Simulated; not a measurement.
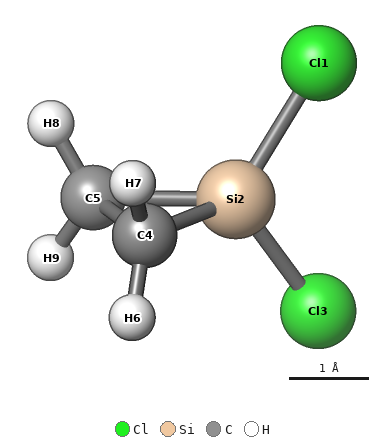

**Figure 1.** The structure as given in the input (ball-and-stick view, seen at a tilt; atoms are numbered from 1 in the order of the input).

## Run report: C₂H₄Cl₂Si, molecular dynamics

C₂H₄Cl₂Si, computed with RKS revPBE-d3bj/def2-SVP.

The geometry comes from this level: PBE0-D4/def2-TZVP. Figures and captions count atoms from 1; the log counts them from 0 in places.

### The input
```yaml
crystal:
  periodic: [false, false, false]
  atoms:
    - {symbol: Cl, position_ang: [0.227114, -2.362245, -1.355458]}
    - {symbol: Si, position_ang: [0.569992, -0.829901, -0.067032]}
    - {symbol: Cl, position_ang: [2.209859, -1.206851, 1.070724]}
    - {symbol: C, position_ang: [0.114207, 0.869448, -0.503772]}
    - {symbol: C, position_ang: [-0.801849, 0.161469, 0.582205]}
    - {symbol: H, position_ang: [0.705270, 1.704584, -0.141118]}
    - {symbol: H, position_ang: [-0.367591, 1.079343, -1.453587]}
    - {symbol: H, position_ang: [-1.820877, -0.043540, 0.269356]}
    - {symbol: H, position_ang: [-0.747726, 0.581294, 1.581782]}
basis:
  gaussian: {orbitals: def2-SVP}
hamiltonian: {xc: {name: revPBE}, dispersion: d3bj}
md: {timestep: 0.5 fs, n_steps: 20, ensemble: nvt_langevin, temperature: 300, initial_velocities: maxwell_boltzmann, friction: 0.01, seed: 66}
```

Machine: 4 threads of Arm Neoverse V1, 23 GiB of memory available, shared host.

Launch command:
```bash
dft run in.yaml --threads 4 --pin off --events-out ev --progress --plain --max-ram 10444MiB
```

### Log
```
Functional definition: revPBE
  name "revPBE"
  cite "Zhang & Yang, Phys. Rev. Lett. 80, 890 (1998) doi:10.1103/PhysRevLett.80.890"
  cite "Perdew, Burke & Ernzerhof, Phys. Rev. Lett. 77, 3865 (1996) doi:10.1103/PhysRevLett.77.3865"
  parameter kappa = 1.245
  parameter beta = 0.06672455060314922
  exchange = pbe_x(kappa = kappa, mu = beta*pi^2/3)
  correlation = pbe_c(beta = beta)
1134 factors; their error is unknown
mean field evaluation 1: about -35034.4752 eV, gradient 6.2e1 eV
mean field evaluation 2: about -34987.4597 eV, gradient 1.3e2 eV
mean field evaluation 4: about -35044.8891 eV, gradient 6.5e0 eV
mean field evaluation 8: about -35045.0000 eV, gradient 1.1e-1 eV
mean field evaluation 16: about -35044.9215 eV, gradient 4.9e-4 eV
mean field -35044.92147010 eV, -1287.8771097253 hartree, gradient 5.2e-5 eV, S^2 0.000000; 0 other end points of the search recorded, 0 dependent functions left out
the calculation of the forces begins
reference -35044.92151092 eV, -1287.8771112253 hartree; 32, 32 occupied and 70, 70 virtual orbitals, 1134 factors
md step     0: t =     0.00 fs  T =   266.7 K  F+E_penalty+E_count = -35045.53364675 eV  E_kin = 0.310224 eV  (27 SCF iters)
these checks for a lower state are left out or cut short: starts, cluster_reference, orbital_swaps, neighbouring_geometries, increment
1134 factors; their error is unknown
mean field -35044.92910748 eV, -1287.8773903937 hartree, gradient 1.8e-5 eV, S^2 0.000000; 0 other end points of the search recorded, 0 dependent functions left out
[... from here on the field's lines of each further geometry are left out, up to the last ...]
md step     1: t =     0.50 fs  T =   278.8 K  F+E_penalty+E_count = -35045.54030098 eV  E_kin = 0.324360 eV  (30 SCF iters)
md step     2: t =     1.00 fs  T =   289.0 K  F+E_penalty+E_count = -35045.54181794 eV  E_kin = 0.336152 eV  (30 SCF iters)
md step     3: t =     1.50 fs  T =   283.4 K  F+E_penalty+E_count = -35045.53760820 eV  E_kin = 0.329645 eV  (30 SCF iters)
md step     4: t =     2.00 fs  T =   274.6 K  F+E_penalty+E_count = -35045.52770737 eV  E_kin = 0.319424 eV  (30 SCF iters)
md step     5: t =     2.50 fs  T =   267.4 K  F+E_penalty+E_count = -35045.51447961 eV  E_kin = 0.311132 eV  (30 SCF iters)
md step     6: t =     3.00 fs  T =   257.5 K  F+E_penalty+E_count = -35045.50063234 eV  E_kin = 0.299546 eV  (31 SCF iters)
md step     7: t =     3.50 fs  T =   251.7 K  F+E_penalty+E_count = -35045.48721601 eV  E_kin = 0.292795 eV  (30 SCF iters)
md step     8: t =     4.00 fs  T =   252.7 K  F+E_penalty+E_count = -35045.47399887 eV  E_kin = 0.293958 eV  (30 SCF iters)
md step     9: t =     4.50 fs  T =   250.5 K  F+E_penalty+E_count = -35045.46164064 eV  E_kin = 0.291398 eV  (30 SCF iters)
md step    10: t =     5.00 fs  T =   241.9 K  F+E_penalty+E_count = -35045.45152757 eV  E_kin = 0.281400 eV  (30 SCF iters)
md step    11: t =     5.50 fs  T =   230.7 K  F+E_penalty+E_count = -35045.44452450 eV  E_kin = 0.268366 eV  (30 SCF iters)
md step    12: t =     6.00 fs  T =   226.8 K  F+E_penalty+E_count = -35045.44001232 eV  E_kin = 0.263888 eV  (30 SCF iters)
md step    13: t =     6.50 fs  T =   222.6 K  F+E_penalty+E_count = -35045.43537843 eV  E_kin = 0.258918 eV  (30 SCF iters)
md step    14: t =     7.00 fs  T =   220.9 K  F+E_penalty+E_count = -35045.42989179 eV  E_kin = 0.257037 eV  (30 SCF iters)
md step    15: t =     7.50 fs  T =   227.5 K  F+E_penalty+E_count = -35045.42268054 eV  E_kin = 0.264670 eV  (30 SCF iters)
md step    16: t =     8.00 fs  T =   220.0 K  F+E_penalty+E_count = -35045.41391842 eV  E_kin = 0.255883 eV  (30 SCF iters)
md step    17: t =     8.50 fs  T =   202.7 K  F+E_penalty+E_count = -35045.40543746 eV  E_kin = 0.235789 eV  (30 SCF iters)
md step    18: t =     9.00 fs  T =   175.5 K  F+E_penalty+E_count = -35045.39936588 eV  E_kin = 0.204174 eV  (30 SCF iters)
md step    19: t =     9.50 fs  T =   188.2 K  F+E_penalty+E_count = -35045.39802722 eV  E_kin = 0.218930 eV  (30 SCF iters)
the calculation of the forces begins
reference -35044.80537564 eV, -1287.8728433324 hartree; 32, 32 occupied and 70, 70 virtual orbitals, 1134 factors
1134 factors; their error is unknown
mean field evaluation 192: about -35044.8053 eV, gradient 5.9e-2 eV
mean field -35044.80533446 eV, -1287.8728418191 hartree, gradient 2.6e-5 eV, S^2 0.000000; 1 other end points of the search recorded, 0 dependent functions left out
the calculation of the forces begins
reference -35044.80537564 eV, -1287.8728433324 hartree; 32, 32 occupied and 70, 70 virtual orbitals, 1134 factors
md step    20: t =    10.00 fs  T =   194.4 K  F+E_penalty+E_count = -35045.40022962 eV  E_kin = 0.226118 eV  (29 SCF iters)
```

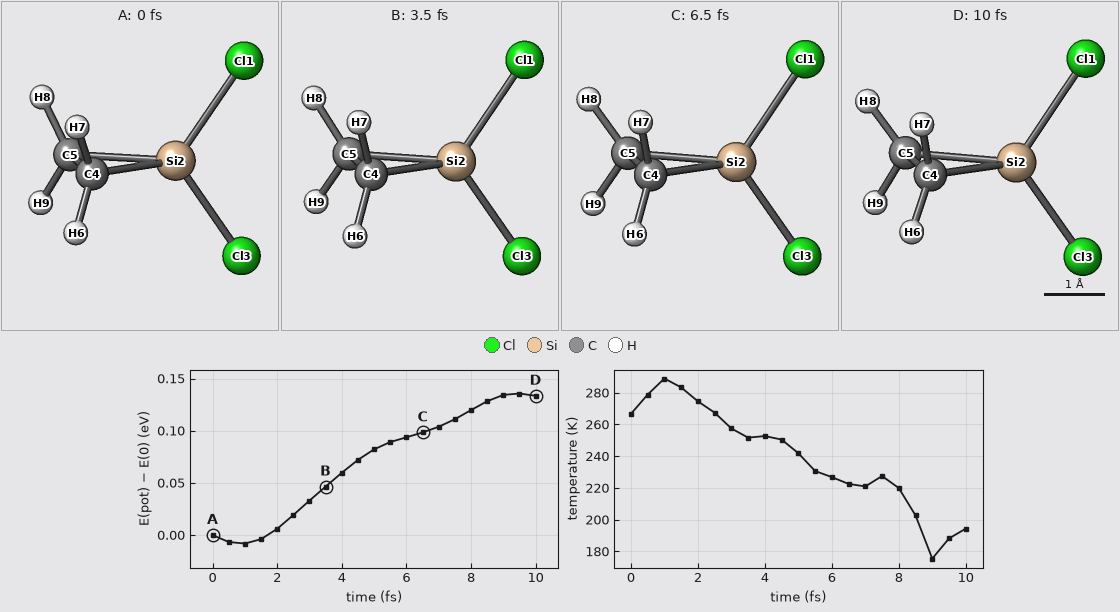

**Figure 2.** Frames of the molecular dynamics (ball-and-stick, seen at a tilt) above the curves, on which the letters mark them. The trajectory kept here has 21 frames over 10 fs. The temperature starts at 267 K, ranges from 176 to 289 K and averages 214 K over the second half. The potential energy ends 0.133 eV above its first value. After an unweighted best fit of the last frame on the first, the root-mean-square displacement is 0.09 Å, and H8 has moved furthest (0.19 Å).

```
Total energy: -35045.40027080 eV, -1287.8947053263 hartree
Atom 0 at     0.212420    -2.408251    -1.366393 Å, force     0.087822     0.267300     0.197096 eV/Å
Atom 1 at     0.591958    -0.832150    -0.041383 Å, force    -1.822729     0.811812    -0.604453 eV/Å
Atom 2 at     2.224423    -1.215295     1.085167 Å, force     0.668669    -0.179549     0.608493 eV/Å
Atom 3 at     0.137091     0.912743    -0.534712 Å, force    -0.409170    -1.673792     1.111780 eV/Å
Atom 4 at    -0.871628     0.212244     0.579201 Å, force     1.986301     0.382702    -0.608183 eV/Å
Atom 5 at     0.701676     1.785774    -0.234318 Å, force     0.331280     0.593654     0.208663 eV/Å
Atom 6 at    -0.332787     0.972452    -1.500238 Å, force    -0.350930     0.261032    -0.960022 eV/Å
Atom 7 at    -1.917001     0.211978     0.313564 Å, force    -0.806738    -0.506105    -0.520807 eV/Å
Atom 8 at    -0.790469     0.699739     1.552093 Å, force     0.315495     0.042946     0.567433 eV/Å
Dipole moment:    -0.087003     0.268126     0.056805 e Å
```

### Trajectory as extended XYZ (Å, eV, eV/Å), 11 of the 21 frames kept, from step=0 to step=20
```
9
Properties=species:S:1:pos:R:3:forces:R:3 step=0 time_fs=0.0 energy=-35045.53365 temperature=266.7
Cl    0.2271   -2.3622   -1.3555   -0.1635  -0.5843  -0.5189
Si    0.5700   -0.8299   -0.0670    0.1433  -0.2109  -0.0166
Cl    2.2099   -1.2069    1.0707    0.6393  -0.1165   0.4634
C     0.1142    0.8694   -0.5038   -0.0984   0.0719   0.0461
C    -0.8018    0.1615    0.5822   -0.0332   0.1222  -0.0307
H     0.7053    1.7046   -0.1411    0.3601   0.4932   0.1869
H    -0.3676    1.0793   -1.4536   -0.2576   0.1332  -0.5689
H    -1.8209   -0.0435    0.2694   -0.6039  -0.1343  -0.1586
H    -0.7477    0.5813    1.5818    0.0139   0.2256   0.5972
9
Properties=species:S:1:pos:R:3:forces:R:3 step=2 time_fs=1.0 energy=-35045.54182 temperature=289.0
Cl    0.2247   -2.3653   -1.3570   -0.1373  -0.4966  -0.4382
Si    0.5728   -0.8307   -0.0632   -0.0969  -0.0889  -0.1058
Cl    2.2106   -1.2080    1.0718    0.6717  -0.1323   0.5006
C     0.1166    0.8744   -0.5060    0.0563   0.3601   0.0127
C    -0.8066    0.1641    0.5821   -0.1083   0.0399  -0.5030
H     0.7244    1.7239   -0.1449   -0.0618  -0.0030  -0.0621
H    -0.3739    1.0593   -1.4689   -0.0419   0.1327  -0.2373
H    -1.8398   -0.0090    0.2794   -0.4101  -0.1823  -0.2019
H    -0.7655    0.5995    1.5629    0.1285   0.3704   1.0350
9
Properties=species:S:1:pos:R:3:forces:R:3 step=4 time_fs=2.0 energy=-35045.52771 temperature=274.6
Cl    0.2228   -2.3691   -1.3586   -0.1088  -0.3997  -0.3509
Si    0.5752   -0.8315   -0.0592   -0.3190   0.0148  -0.2065
Cl    2.2113   -1.2093    1.0731    0.6972  -0.1469   0.5337
C     0.1187    0.8797   -0.5073    0.0941   0.6062  -0.1997
C    -0.8115    0.1668    0.5817   -0.3357   0.0754  -0.6796
H     0.7422    1.7439   -0.1470   -0.4422  -0.4407  -0.2819
H    -0.3835    1.0406   -1.4877    0.2524   0.1248   0.2394
H    -1.8634    0.0248    0.2897   -0.0566  -0.2136  -0.1973
H    -0.7814    0.6185    1.5534    0.2186   0.3797   1.1429
9
Properties=species:S:1:pos:R:3:forces:R:3 step=6 time_fs=3.0 energy=-35045.50063 temperature=257.5
Cl    0.2214   -2.3735   -1.3604   -0.0791  -0.3011  -0.2630
Si    0.5779   -0.8319   -0.0559   -0.5278   0.1111  -0.3130
Cl    2.2124   -1.2102    1.0744    0.7191  -0.1601   0.5638
C     0.1209    0.8857   -0.5088    0.0513   0.6411  -0.3959
C    -0.8160    0.1693    0.5802   -0.6425   0.3195  -0.4411
H     0.7560    1.7592   -0.1506   -0.6846  -0.6927  -0.4168
H    -0.3928    1.0232   -1.5037    0.4969   0.1472   0.6126
H    -1.8889    0.0576    0.2978    0.3860  -0.2459  -0.1583
H    -0.7949    0.6406    1.5549    0.2807   0.1809   0.8117
9
Properties=species:S:1:pos:R:3:forces:R:3 step=8 time_fs=4.0 energy=-35045.47400 temperature=252.7
Cl    0.2201   -2.3783   -1.3618   -0.0490  -0.2025  -0.1778
Si    0.5811   -0.8318   -0.0530   -0.7387   0.2074  -0.4088
Cl    2.2138   -1.2110    1.0757    0.7357  -0.1713   0.5902
C     0.1235    0.8919   -0.5109   -0.0530   0.4521  -0.4888
C    -0.8216    0.1723    0.5779   -0.7643   0.7350   0.1298
H     0.7620    1.7684   -0.1583   -0.7545  -0.7325  -0.4466
H    -0.3974    1.0073   -1.5133    0.6271   0.1907   0.7778
H    -1.9104    0.0894    0.3051    0.6900  -0.2940  -0.1352
H    -0.8017    0.6661    1.5663    0.3066  -0.1848   0.1594
9
Properties=species:S:1:pos:R:3:forces:R:3 step=10 time_fs=5.0 energy=-35045.45153 temperature=241.9
Cl    0.2189   -2.3834   -1.3631   -0.0205  -0.1093  -0.0985
Si    0.5840   -0.8320   -0.0506   -0.9676   0.3300  -0.4799
Cl    2.2155   -1.2116    1.0769    0.7433  -0.1792   0.6095
C     0.1260    0.8982   -0.5143   -0.2323  -0.0147  -0.4186
C    -0.8288    0.1761    0.5767   -0.6876   1.0954   0.6016
H     0.7591    1.7676   -0.1681   -0.6164  -0.5083  -0.3733
H    -0.3956    0.9931   -1.5161    0.6206   0.2499   0.7154
H    -1.9266    0.1208    0.3126    0.8303  -0.3603  -0.1470
H    -0.8079    0.6886    1.5804    0.3302  -0.5034  -0.4092
9
Properties=species:S:1:pos:R:3:forces:R:3 step=12 time_fs=6.0 energy=-35045.44001 temperature=226.8
Cl    0.2171   -2.3884   -1.3642    0.0069  -0.0219  -0.0270
Si    0.5870   -0.8320   -0.0486   -1.2082   0.4633  -0.5278
Cl    2.2173   -1.2123    1.0782    0.7488  -0.1851   0.6249
C     0.1282    0.9040   -0.5184   -0.4293  -0.6909  -0.1465
C    -0.8373    0.1811    0.5766   -0.3811   1.2801   0.8330
H     0.7482    1.7607   -0.1803   -0.2940  -0.0579  -0.2004
H    -0.3867    0.9810   -1.5098    0.4475   0.3126   0.3692
H    -1.9348    0.1471    0.3176    0.7672  -0.4211  -0.1894
H    -0.8123    0.7033    1.5910    0.3423  -0.6791  -0.7360
9
Properties=species:S:1:pos:R:3:forces:R:3 step=14 time_fs=7.0 energy=-35045.42989 temperature=220.9
Cl    0.2156   -2.3935   -1.3651    0.0319   0.0617   0.0394
Si    0.5896   -0.8319   -0.0466   -1.4306   0.5802  -0.5572
Cl    2.2192   -1.2128    1.0797    0.7480  -0.1889   0.6352
C     0.1306    0.9081   -0.5224   -0.5474  -1.3462   0.2830
C    -0.8468    0.1877    0.5767    0.1579   1.2845   0.8395
H     0.7345    1.7550   -0.1947    0.0789   0.4339   0.0148
H    -0.3712    0.9733   -1.4989    0.1449   0.3497  -0.1904
H    -1.9348    0.1680    0.3192    0.4893  -0.4620  -0.2594
H    -0.8115    0.7121    1.5930    0.3270  -0.7128  -0.8049
9
Properties=species:S:1:pos:R:3:forces:R:3 step=16 time_fs=8.0 energy=-35045.41392 temperature=220.0
Cl    0.2145   -2.3986   -1.3658    0.0535   0.1377   0.0983
Si    0.5912   -0.8322   -0.0446   -1.6146   0.6902  -0.5771
Cl    2.2212   -1.2135    1.0814    0.7325  -0.1890   0.6356
C     0.1331    0.9109   -0.5269   -0.6585  -1.9297   0.6861
C    -0.8565    0.1955    0.5770    0.8001   1.0739   0.5027
H     0.7176    1.7539   -0.2100    0.4421   0.9015   0.2284
H    -0.3554    0.9686   -1.4914   -0.1513   0.3530  -0.7215
H    -1.9305    0.1858    0.3190    0.0782  -0.4920  -0.3550
H    -0.8078    0.7126    1.5816    0.3180  -0.5456  -0.4976
9
Properties=species:S:1:pos:R:3:forces:R:3 step=18 time_fs=9.0 energy=-35045.39937 temperature=175.5
Cl    0.2134   -2.4035   -1.3662    0.0721   0.2056   0.1501
Si    0.5919   -0.8324   -0.0426   -1.7432   0.7736  -0.5944
Cl    2.2230   -1.2144    1.0832    0.7065  -0.1869   0.6276
C     0.1355    0.9124   -0.5312   -0.6388  -2.1121   0.9807
C    -0.8647    0.2036    0.5780    1.4363   0.7519  -0.0123
H     0.7039    1.7639   -0.2240    0.5720   1.0276   0.3171
H    -0.3416    0.9678   -1.4917   -0.3369   0.3191  -1.0136
H    -1.9237    0.2008    0.3175   -0.3835  -0.5079  -0.4494
H    -0.8004    0.7068    1.5669    0.3155  -0.2710  -0.0059
9
Properties=species:S:1:pos:R:3:forces:R:3 step=20 time_fs=10.0 energy=-35045.40023 temperature=194.4
Cl    0.2124   -2.4083   -1.3664    0.0878   0.2673   0.1971
Si    0.5920   -0.8321   -0.0414   -1.8227   0.8118  -0.6045
Cl    2.2244   -1.2153    1.0852    0.6687  -0.1795   0.6085
C     0.1371    0.9127   -0.5347   -0.4092  -1.6738   1.1118
C    -0.8716    0.2122    0.5792    1.9863   0.3827  -0.6082
H     0.7017    1.7858   -0.2343    0.3313   0.5937   0.2087
H    -0.3328    0.9725   -1.5002   -0.3509   0.2610  -0.9600
H    -1.9170    0.2120    0.3136   -0.8067  -0.5061  -0.5208
H    -0.7905    0.6997    1.5521    0.3155   0.0429   0.5674
```

### Results in brief

```json
{"quantity": "outcome", "value": "finished"}
{"quantity": "mean temperature over the second half", "value": "214 K"}
{"quantity": "trajectory", "value": "20 steps, 10 fs"}
{"quantity": "ensemble", "value": "nvt_langevin"}
{"quantity": "temperature in the input", "value": "300 K"}
{"quantity": "time step", "value": "0.5 fs"}
{"quantity": "potential energy (last step)", "value": "−35045.4003 eV"}
{"quantity": "mean-field energy (last step)", "value": "−35044.8054 eV"}
{"quantity": "dispersion energy (last step)", "value": "−0.5949 eV"}
{"quantity": "SCF solution under orbital rotations (last step)", "value": "stable"}
{"quantity": "largest force (length of the vector) (last step)", "value": "2.112 eV/Å"}
{"quantity": "dipole moment (last step)", "value": "1.38 D"}
{"quantity": "wall time", "value": "24 s (CPU time 90 s)"}
{"quantity": "peak memory", "value": "0.47 GiB"}
```

So short a trajectory is not equilibrated. The logged temperature at the start can lie below the typed one, since it is counted over all degrees of freedom.
